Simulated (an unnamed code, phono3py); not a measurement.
# CaF2 (Fluorite, Fm-3m): thermal conductivity with phono3py, part 4 of 6

Aim: with force constants in hand, see how mesh, solver, isotopes and boundaries change the conductivity of CaF2 (Fluorite).

Experimental results on record:
- thermal conductivity 9.76 W/m/K near room temperature (given in “Predicting the lattice thermal conductivity of solids by solving the Boltzmann transport equation: AFLOW - AAPL an automated, accurate and efficient framework”, 2017, arXiv:1611.05481)

The unnamed code and phono3py 4.10.0; DFT r2SCAN, scalar-relativistic, plane waves, PAW (the session's first sound run).

So far, κ at 300 K (W/m/K): step 3 (relaxation-time solution) 11.5; step 10 (q-mesh of the transport sums 23×23×23) 11.7; step 12 (boundary mean free path 1 micrometre) 11.1; step 13 (boundary mean free path 10 micrometre) 11.5; step 14 (q-mesh of the transport sums 15×15×15, solver LBTE) 11.6.

### Step 15. Adding coherences, third order supercell 3×3×3, supercell 6×6×6

Level of this step: DFT r2SCAN, scalar-relativistic, plane waves, PAW; phono3py on the unnamed code's force constants (phono3py).

Close branches can carry heat by tunnelling between them, which the particle picture leaves out.

Input file phono3py.yaml:

```yaml
phono3py:
  version: "4.10.0"
  frequency_unit_conversion_factor: 15.633302
  symmetry_tolerance: 1.00000e-05

physical_unit:
  atomic_mass: "AMU"
  length: "angstrom"

space_group:
  type: "Fm-3m"
  number: 225
  Hall_symbol: "-F 4 2 3"

primitive_matrix:
- [  1.000000000000000,  0.000000000000000,  0.000000000000000 ]
- [  0.000000000000000,  1.000000000000000,  0.000000000000000 ]
- [  0.000000000000000,  0.000000000000000,  1.000000000000000 ]

supercell_matrix:
- [   3,   0,   0 ]
- [   0,   3,   0 ]
- [   0,   0,   3 ]

# [primitive_cell block left out]
unit_cell:
  lattice:
  - [     0.000000000000000,     2.719574163500000,     2.719574163500000 ] # a
  - [     2.719574163500000,     0.000000000000000,     2.719574163500000 ] # b
  - [     2.719574163500000,     2.719574163500000,     0.000000000000000 ] # c
  points:
  - symbol: Ca # 1
    coordinates: [  0.000000000000000,  0.000000000000000,  0.000000000000000 ]
    mass: 40.078000
    reduced_to: 1
  - symbol: F # 2
    coordinates: [  0.250000000000000,  0.250000000000000,  0.250000000000000 ]
    mass: 18.998403
    reduced_to: 2
  - symbol: F # 3
    coordinates: [  0.750000000000000,  0.750000000000000,  0.750000000000000 ]
    mass: 18.998403
    reduced_to: 3

# [supercell block left out]
phonon_supercell_matrix:
- [   6,   0,   0 ]
- [   0,   6,   0 ]
- [   0,   0,   6 ]

# [phonon_primitive_cell block left out]
# [phonon_supercell block left out]
nac:
  born_effective_charge:
  - # 1 (Ca)
    - [  2.345434531981800,  0.000000000000000,  0.000000000000000 ]
    - [  0.000000000000000,  2.345434531981800,  0.000000000000000 ]
    - [  0.000000000000000,  0.000000000000000,  2.345434531981800 ]
  - # 2 (F)
    - [ -1.172717265990900,  0.000000000000000,  0.000000000000000 ]
    - [  0.000000000000000, -1.172717265990900,  0.000000000000000 ]
    - [  0.000000000000000,  0.000000000000000, -1.172717265990900 ]
  - # 3 (F)
    - [ -1.172717265990900,  0.000000000000000,  0.000000000000000 ]
    - [  0.000000000000000, -1.172717265990900,  0.000000000000000 ]
    - [  0.000000000000000,  0.000000000000000, -1.172717265990900 ]
  dielectric_constant:
    - [  2.191623522200956,  0.000000000000000,  0.000000000000000 ]
    - [  0.000000000000000,  2.191623522200956,  0.000000000000000 ]
    - [  0.000000000000000,  0.000000000000000,  2.191623522200956 ]
  unit_conversion_factor: 14.399645
```

Run with:

```
> phono3py phono3py.yaml --mesh 19 19 19 --br --isotope --tt smm19 --ts 100 150 200 300 400 500 600 800
```

Log:

```text
[banner, memory and clock lines left out]
Rust backend (phonors) using rayon (8 threads).
Running in phono3py.load mode.
Spglib version 2.8.0
----------------------------- General settings -----------------------------
Run mode: conductivity-RTA
HDF5 data compression filter: gzip
Crystal structure was read from "phono3py.yaml".
Supercell (dim): [3 3 3]
Phonon supercell (dim-fc2): [6 6 6]
Primitive matrix:
  [1. 0. 0.]
  [0. 1. 0.]
  [0. 0. 1.]
Spacegroup: Fm-3m (225)
Use -v option to watch primitive cell, unit cell, and supercell structures.
NAC parameters were read from "phono3py.yaml".
fc3 was read from "fc3.hdf5".
fc2 was read from "fc2.hdf5".
----------------------------- Force constants ------------------------------
Max drift of fc3: -0.00050000 (yxz) -0.00050000 (yxz) -0.00050000 (yzx)
Max drift of fc2: 0.00250000 (xx) 0.00250000 (xx)
--------------------------- Calculation settings ---------------------------
Non-analytical term correction (NAC): True
NAC unit conversion factor:  14.39964
BZ integration: Tetrahedron-method
Temperature:  100.0  150.0  200.0  300.0  400.0 ... 800.0
Cutoff frequency: 0.01
Mesh sampling: [ 19 19 19 ]
Generating grid system ... [ 19 19 19 ]
fc3-r2q-transformation over three atoms: True
Optional transport type: SMM19
========================== Warning ==========================
 Phonon frequency of band index 1 at Gamma is calculated to be 0.101635.
 But this frequency is forced to be zero.
========================== Warning ==========================
 Phonon frequency of band index 2 at Gamma is calculated to be 0.101635.
 But this frequency is forced to be zero.
========================== Warning ==========================
 Phonon frequency of band index 3 at Gamma is calculated to be 0.101635.
 But this frequency is forced to be zero.
--------------------------- Phonon calculations ----------------------------
  PRB 50, 13035(R) (1994), PRB 55, 10355 (1997)
  G-cutoff distance: 1.21, Number of G-points: 307, Lambda: 0.19
Running harmonic phonon calculations...
-------------------- Lattice thermal conductivity (RTA) --------------------
Running heat capacity calculations...
Running velocity calculations...
Running isotope scattering calculations with tetrahedron method...
======================= Grid point 0 (1/220) =======================
q-point: ( 0.00  0.00  0.00)
Boundary mean free path (millimeter): 1000.000
Mass variance parameters: 2.98e-04 0.00e+00 0.00e+00
Number of triplets: 220
Frequency     group velocity (x, y, z)     |gv|
   0.102   (   0.000    0.000    0.000)    0.000
   0.102   (   0.000    0.000    0.000)    0.000
   0.102   (   0.000    0.000    0.000)    0.000
   7.857   (   0.000    0.000    0.000)    0.000
   7.857   (   0.000    0.000    0.000)    0.000
   7.857   (   0.000    0.000    0.000)    0.000
   9.830   (   0.000    0.000    0.000)    0.000
   9.830   (   0.000    0.000    0.000)    0.000
   9.830   (   0.000    0.000    0.000)    0.000
======================= Grid point 1 (2/220) =======================
q-point: ( 0.05  0.00  0.00)
Boundary mean free path (millimeter): 1000.000
Mass variance parameters: 2.98e-04 0.00e+00 0.00e+00
Number of triplets: 670
Frequency     group velocity (x, y, z)     |gv|
   0.683   ( -22.831   22.831   22.831)   39.545
   0.683   ( -22.831   22.831   22.831)   39.545
   1.093   ( -37.236   37.236   37.236)   64.495
   7.861   (  -0.289    0.289    0.289)    0.501
   7.861   (  -0.289    0.289    0.289)    0.501
   9.812   (   1.256   -1.256   -1.256)    2.175
   9.812   (   1.256   -1.256   -1.256)    2.175
[...]
[217 grid points left out]
======================= Grid point 1647 (220/220) =======================
q-point: (-0.26  0.47  0.21)
Boundary mean free path (millimeter): 1000.000
Mass variance parameters: 2.98e-04 0.00e+00 0.00e+00
Number of triplets: 1810
Frequency     group velocity (x, y, z)     |gv|
[...]
5.124   (  -9.030   -6.336    0.000)   11.031
   5.982   (   9.041    0.700   -0.000)    9.068
   7.686   (  -6.471   29.581   -0.000)   30.280
   7.886   (   1.049  -11.090    0.000)   11.139
   8.250   (   1.520   16.944   -0.000)   17.012
   8.543   (  -1.847  -33.307    0.000)   33.358
  10.629   (   2.117    2.595   -0.000)    3.349
  11.375   (   0.559   -2.038    0.000)    2.113
=================== End of collection of collisions ===================
----------- Thermal conductivity (W/m-k) with tetrahedron method -----------
#          T(K)        xx         yy         zz         yz         xz         xy
K_intra   100.0      43.562     43.562     43.562     -0.000     -0.000      0.000
K_intra   150.0      24.616     24.616     24.616     -0.000     -0.000      0.000
K_intra   200.0      17.672     17.672     17.672     -0.000     -0.000      0.000
K_intra   300.0      11.516     11.516     11.516     -0.000     -0.000      0.000
K_intra   400.0       8.590      8.590      8.590     -0.000     -0.000      0.000
K_intra   500.0       6.859      6.859      6.859     -0.000     -0.000      0.000
K_intra   600.0       5.712      5.712      5.712     -0.000     -0.000      0.000
K_intra   800.0       4.282      4.282      4.282     -0.000     -0.000      0.000

K_inter   100.0       0.417      0.417      0.417     -0.000     -0.000      0.000
K_inter   150.0       0.456      0.456      0.456     -0.000     -0.000      0.000
K_inter   200.0       0.501      0.501      0.501     -0.000     -0.000      0.000
K_inter   300.0       0.543      0.543      0.543     -0.000     -0.000      0.000
K_inter   400.0       0.562      0.562      0.562     -0.000     -0.000      0.000
K_inter   500.0       0.575      0.575      0.575     -0.000     -0.000      0.000
K_inter   600.0       0.586      0.586      0.586     -0.000     -0.000      0.000
K_inter   800.0       0.602      0.602      0.602     -0.000     -0.000      0.000

K_TOT     100.0      43.979     43.979     43.979     -0.000     -0.000      0.000
K_TOT     150.0      25.072     25.072     25.072     -0.000     -0.000      0.000
K_TOT     200.0      18.172     18.172     18.172     -0.000     -0.000      0.000
K_TOT     300.0      12.059     12.059     12.059     -0.000     -0.000      0.000
K_TOT     400.0       9.152      9.152      9.152     -0.000     -0.000      0.000
K_TOT     500.0       7.435      7.435      7.435     -0.000     -0.000      0.000
K_TOT     600.0       6.298      6.298      6.298     -0.000     -0.000      0.000
K_TOT     800.0       4.884      4.884      4.884     -0.000     -0.000      0.000

Thermal conductivity related properties were written into
"kappa-m191919.hdf5".
Summary of calculation was written in "phono3py.yaml".
```

The job ended after 85 s (8 threads of Arm Neoverse V1, shared host; peak memory 0.17 GiB).

This step gave:

| Quantity | Value |
| --- | --- |
| κ at 300 K | 12.06 W/m/K |
| κ xx, yy, zz at 300 K | 12.06, 12.06, 12.06 W/m/K |

W/m/K. Kappa, by row:

| T (K) | xx | yy | zz | yz | xz | xy | intra mean | inter mean |
| --- | --- | --- | --- | --- | --- | --- | --- | --- |
| 100 | 43.98 | 43.98 | 43.98 | 0 | 0 | 0 | 43.56 | 0.4174 |
| 150 | 25.07 | 25.07 | 25.07 | 0 | 0 | 0 | 24.62 | 0.4557 |
| 200 | 18.17 | 18.17 | 18.17 | 0 | 0 | 0 | 17.67 | 0.5007 |
| 300 | 12.06 | 12.06 | 12.06 | 0 | 0 | 0 | 11.52 | 0.5428 |
| 400 | 9.152 | 9.152 | 9.152 | 0 | 0 | 0 | 8.59 | 0.5623 |
| 500 | 7.435 | 7.435 | 7.435 | 0 | 0 | 0 | 6.859 | 0.5754 |
| 600 | 6.298 | 6.298 | 6.298 | 0 | 0 | 0 | 5.712 | 0.5858 |
| 800 | 4.884 | 4.884 | 4.884 | 0 | 0 | 0 | 4.282 | 0.6021 |

κ at 300 K goes from 11.5 in the base run to 12.1 W/(m K).

### Step 16. Gaussian smearing, third order supercell 3×3×3, supercell 6×6×6

A Gaussian replaces the tetrahedron method for energy conservation; its width must match the mesh.

phono3py.yaml is that of step 15.

Run with:

```
> phono3py phono3py.yaml --mesh 19 19 19 --br --isotope --sigma 0.05 --ts 100 300 600
```

Log:

```text
[banner, memory and clock lines left out]
Rust backend (phonors) using rayon (8 threads).
Running in phono3py.load mode.
Spglib version 2.8.0
----------------------------- General settings -----------------------------
Run mode: conductivity-RTA
HDF5 data compression filter: gzip
Crystal structure was read from "phono3py.yaml".
Supercell (dim): [3 3 3]
Phonon supercell (dim-fc2): [6 6 6]
Primitive matrix:
  [1. 0. 0.]
  [0. 1. 0.]
  [0. 0. 1.]
Spacegroup: Fm-3m (225)
Use -v option to watch primitive cell, unit cell, and supercell structures.
NAC parameters were read from "phono3py.yaml".
fc3 was read from "fc3.hdf5".
fc2 was read from "fc2.hdf5".
----------------------------- Force constants ------------------------------
Max drift of fc3: -0.00050000 (yxz) -0.00050000 (yxz) -0.00050000 (yzx)
Max drift of fc2: 0.00250000 (xx) 0.00250000 (xx)
--------------------------- Calculation settings ---------------------------
Non-analytical term correction (NAC): True
NAC unit conversion factor:  14.39964
BZ integration: Smearing=0.05
Temperature:  100.0  300.0  600.0
Cutoff frequency: 0.01
Mesh sampling: [ 19 19 19 ]
Generating grid system ... [ 19 19 19 ]
fc3-r2q-transformation over three atoms: True
========================== Warning ==========================
 Phonon frequency of band index 1 at Gamma is calculated to be 0.101635.
 But this frequency is forced to be zero.
========================== Warning ==========================
 Phonon frequency of band index 2 at Gamma is calculated to be 0.101635.
 But this frequency is forced to be zero.
========================== Warning ==========================
 Phonon frequency of band index 3 at Gamma is calculated to be 0.101635.
 But this frequency is forced to be zero.
--------------------------- Phonon calculations ----------------------------
  PRB 50, 13035(R) (1994), PRB 55, 10355 (1997)
  G-cutoff distance: 1.21, Number of G-points: 307, Lambda: 0.19
Running harmonic phonon calculations...
-------------------- Lattice thermal conductivity (RTA) --------------------
Running heat capacity calculations...
Running velocity calculations...
Running isotope scattering calculations sigma=0.05...
======================= Grid point 0 (1/220) =======================
q-point: ( 0.00  0.00  0.00)
Boundary mean free path (millimeter): 1000.000
Mass variance parameters: 2.98e-04 0.00e+00 0.00e+00
Number of triplets: 220
Frequency     group velocity (x, y, z)     |gv|
   0.102   (   0.000    0.000    0.000)    0.000
   0.102   (   0.000    0.000    0.000)    0.000
   0.102   (   0.000    0.000    0.000)    0.000
   7.857   (   0.000    0.000    0.000)    0.000
   7.857   (   0.000    0.000    0.000)    0.000
   7.857   (   0.000    0.000    0.000)    0.000
   9.830   (   0.000    0.000    0.000)    0.000
   9.830   (   0.000    0.000    0.000)    0.000
   9.830   (   0.000    0.000    0.000)    0.000
======================= Grid point 1 (2/220) =======================
q-point: ( 0.05  0.00  0.00)
Boundary mean free path (millimeter): 1000.000
Mass variance parameters: 2.98e-04 0.00e+00 0.00e+00
Number of triplets: 670
Frequency     group velocity (x, y, z)     |gv|
   0.683   ( -22.831   22.831   22.831)   39.545
   0.683   ( -22.831   22.831   22.831)   39.545
   1.093   ( -37.236   37.236   37.236)   64.495
   7.861   (  -0.289    0.289    0.289)    0.501
   7.861   (  -0.289    0.289    0.289)    0.501
   9.812   (   1.256   -1.256   -1.256)    2.175
   9.812   (   1.256   -1.256   -1.256)    2.175
[...]
[217 grid points left out]
======================= Grid point 1647 (220/220) =======================
q-point: (-0.26  0.47  0.21)
Boundary mean free path (millimeter): 1000.000
Mass variance parameters: 2.98e-04 0.00e+00 0.00e+00
Number of triplets: 1810
Frequency     group velocity (x, y, z)     |gv|
[...]
5.124   (  -9.030   -6.336    0.000)   11.031
   5.982   (   9.041    0.700   -0.000)    9.068
   7.686   (  -6.471   29.581   -0.000)   30.280
   7.886   (   1.049  -11.090    0.000)   11.139
   8.250   (   1.520   16.944   -0.000)   17.012
   8.543   (  -1.847  -33.307    0.000)   33.358
  10.629   (   2.117    2.595   -0.000)    3.349
  11.375   (   0.559   -2.038    0.000)    2.113
=================== End of collection of collisions ===================
----------- Thermal conductivity (W/m-k) for sigma=0.05 -----------
#  T(K)        xx         yy         zz         yz         xz         xy
  100.0      44.255     44.255     44.255     -0.000     -0.000      0.000
  300.0      11.605     11.605     11.605     -0.000     -0.000      0.000
  600.0       5.752      5.752      5.752     -0.000     -0.000      0.000

Thermal conductivity related properties and sigma 0.05
were written into "kappa-m191919-s0.05.hdf5".
Summary of calculation was written in "phono3py.yaml".
```

It took 79 s on 8 threads; peak memory 0.17 GiB; 9.7 min of CPU time.

Numbers from this step:

- κ at 300 K: 11.61 W/m/K
- κ xx, yy, zz at 300 K: 11.61, 11.61, 11.61 W/m/K

W/m/K. Kappa, by row:

| T (K) | xx | yy | zz | yz | xz | xy |
| --- | --- | --- | --- | --- | --- | --- |
| 100 | 44.25 | 44.25 | 44.25 | 0 | 0 | 0 |
| 300 | 11.61 | 11.61 | 11.61 | 0 | 0 | 0 |
| 600 | 5.752 | 5.752 | 5.752 | 0 | 0 | 0 |

With a width of 0.05 THz κ at 300 K is 11.6 W/(m K), +0.8 % from the tetrahedron value.

### Step 17. Gaussian smearing, third order supercell 3×3×3, supercell 6×6×6 (run 2)

A Gaussian replaces the tetrahedron method for energy conservation; its width must match the mesh.

phono3py.yaml is that of step 16.

Run with:

```
> phono3py phono3py.yaml --mesh 19 19 19 --br --isotope --sigma 1 --ts 100 300 600
```

Log:

```text
[banner, memory and clock lines left out]
Rust backend (phonors) using rayon (8 threads).
Running in phono3py.load mode.
Spglib version 2.8.0
----------------------------- General settings -----------------------------
Run mode: conductivity-RTA
HDF5 data compression filter: gzip
Crystal structure was read from "phono3py.yaml".
Supercell (dim): [3 3 3]
Phonon supercell (dim-fc2): [6 6 6]
Primitive matrix:
  [1. 0. 0.]
  [0. 1. 0.]
  [0. 0. 1.]
Spacegroup: Fm-3m (225)
Use -v option to watch primitive cell, unit cell, and supercell structures.
[...]
10.629   (   2.117    2.595   -0.000)    3.349
  11.375   (   0.559   -2.038    0.000)    2.113
=================== End of collection of collisions ===================
----------- Thermal conductivity (W/m-k) for sigma=1.0 -----------
#  T(K)        xx         yy         zz         yz         xz         xy
  100.0      42.404     42.404     42.404     -0.000     -0.000      0.000
  300.0      10.844     10.844     10.844     -0.000     -0.000      0.000
  600.0       5.346      5.346      5.346     -0.000     -0.000      0.000

Thermal conductivity related properties and sigma 1.0
were written into "kappa-m191919-s1.hdf5".
Summary of calculation was written in "phono3py.yaml".
```

It took 78 s on 8 threads; peak memory 0.17 GiB.

This step gave:

```yaml
kappa_at_300_k: 10.84 W/m/K
kappa_xx_yy_zz_at_300_k: 10.84, 10.84, 10.84 W/m/K
```

W/m/K. Kappa, by row:

| T (K) | xx | yy | zz | yz | xz | xy |
| --- | --- | --- | --- | --- | --- | --- |
| 100 | 42.4 | 42.4 | 42.4 | 0 | 0 | 0 |
| 300 | 10.84 | 10.84 | 10.84 | 0 | 0 | 0 |
| 600 | 5.346 | 5.346 | 5.346 | 0 | 0 | 0 |

With a width of 1 THz κ at 300 K is 10.8 W/(m K), -5.9 % from the tetrahedron value; a width this large blurs energy conservation.

Between step 16 and this run (sigma 1 THz) the value for the κ at 300 K moves from 11.6 W/m/K to 10.8 W/m/K (-7 %).

### Step 18. Two-phonon phase space, third order supercell 3×3×3, supercell 6×6×6

The two-phonon density of states counts the channels open to a mode, without matrix elements.

phono3py.yaml is that of step 17.

Run with:

```
> phono3py phono3py.yaml --mesh 23 23 23 --jdos --gp 0 --num-freq-points 80
```

Log:

```text
[banner, memory and clock lines left out]
Rust backend (phonors) using rayon (8 threads).
Running in phono3py.load mode.
Spglib version 2.8.0
----------------------------- General settings -----------------------------
Run mode: jdos
HDF5 data compression filter: gzip
Crystal structure was read from "phono3py.yaml".
Supercell (dim): [3 3 3]
Phonon supercell (dim-fc2): [6 6 6]
Primitive matrix:
  [1. 0. 0.]
  [0. 1. 0.]
  [0. 0. 1.]
Spacegroup: Fm-3m (225)
Use -v option to watch primitive cell, unit cell, and supercell structures.
NAC parameters were read from "phono3py.yaml".
fc3 was read from "fc3.hdf5".
fc2 was read from "fc2.hdf5".
----------------------------- Force constants ------------------------------
Max drift of fc3: -0.00050000 (yxz) -0.00050000 (yxz) -0.00050000 (yzx)
Max drift of fc2: 0.00250000 (xx) 0.00250000 (xx)
--------------------------- Calculation settings ---------------------------
Non-analytical term correction (NAC): True
NAC unit conversion factor:  14.39964
BZ integration: Tetrahedron-method
Cutoff frequency: 0.01
Number of frequency sampling points: 80
Mesh sampling: [ 23 23 23 ]
Generating grid system ... [ 23 23 23 ]
  PRB 50, 13035(R) (1994), PRB 55, 10355 (1997)
  G-cutoff distance: 1.21, Number of G-points: 307, Lambda: 0.19
--------------------------------- Joint DOS ---------------------------------
Running harmonic phonon calculations...
======================= Grid point 0 (1/1) =======================
q-point: ( 0.00  0.00  0.00)
Number of triplets: 364
Frequency
   0.102
   0.102
   0.102
   7.857
   7.857
   7.857
   9.830
   9.830
   9.830
Tetrahedron method is used.
Calculations at 80 frequency points are divided into 8 batches.
1/8: [ 1  2  3  4  5  6  7  8  9 10]
2/8: [11 12 13 14 15 16 17 18 19 20]
3/8: [21 22 23 24 25 26 27 28 29 30]
4/8: [31 32 33 34 35 36 37 38 39 40]
5/8: [41 42 43 44 45 46 47 48 49 50]
6/8: [51 52 53 54 55 56 57 58 59 60]
7/8: [61 62 63 64 65 66 67 68 69 70]
8/8: [71 72 73 74 75 76 77 78 79 80]
JDOS is written into "jdos-m232323-g0.dat".
```

Elapsed: 5 s, on 8 threads; peak memory 0.2 GiB.

The joint density of states at Gamma has structure finer than the step of the table below, so its rows give means over 2 THz, whole bins alone (the curve runs from 0 to 28.6 THz). Peaks (THz: height): absorption class 0.4: 18.1; decay class 16.3: 10.9, 18.8: 7.36.

The joint density of states at Gamma by frequency; means over each step:

| frequency (THz) | absorption class (1/THz) | decay class (1/THz) |
| --- | --- | --- |
| 2 | 12.9 | 0.0295 |
| 4 | 9.61 | 0.120 |
| 6 | 5.23 | 0.295 |
| 8 | 1.17 | 0.715 |
| 10 | 0.338 | 2.77 |
| 12 | 0.123 | 6.33 |
| 14 | 0.00869 | 7.25 |
| 16 | 0 | 9.13 |
| 18 | 0 | 6.77 |
| 20 | 0 | 4.19 |
| 22 | 0 | 1.83 |
| 24 | 0 | 0.501 |
| 26 | 0 | 0.0980 |

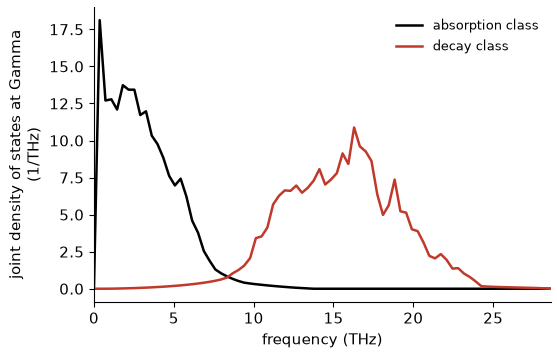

Joint density of states at Gamma, plotted against frequency.

(Continued in part 5 of 6.)

[Logs are printed without paths, hosts, clocks, repeated set-up lines and the standing remarks that a program may print on its own settings, such as how far it seeks lower states.]

[Hosts, paths, dates, database ids (printed as entryN), source tags and the programs' standing remarks are cut or masked in the printed files.]

[A step with changed settings may run another functional than the one named; its input shows which.]
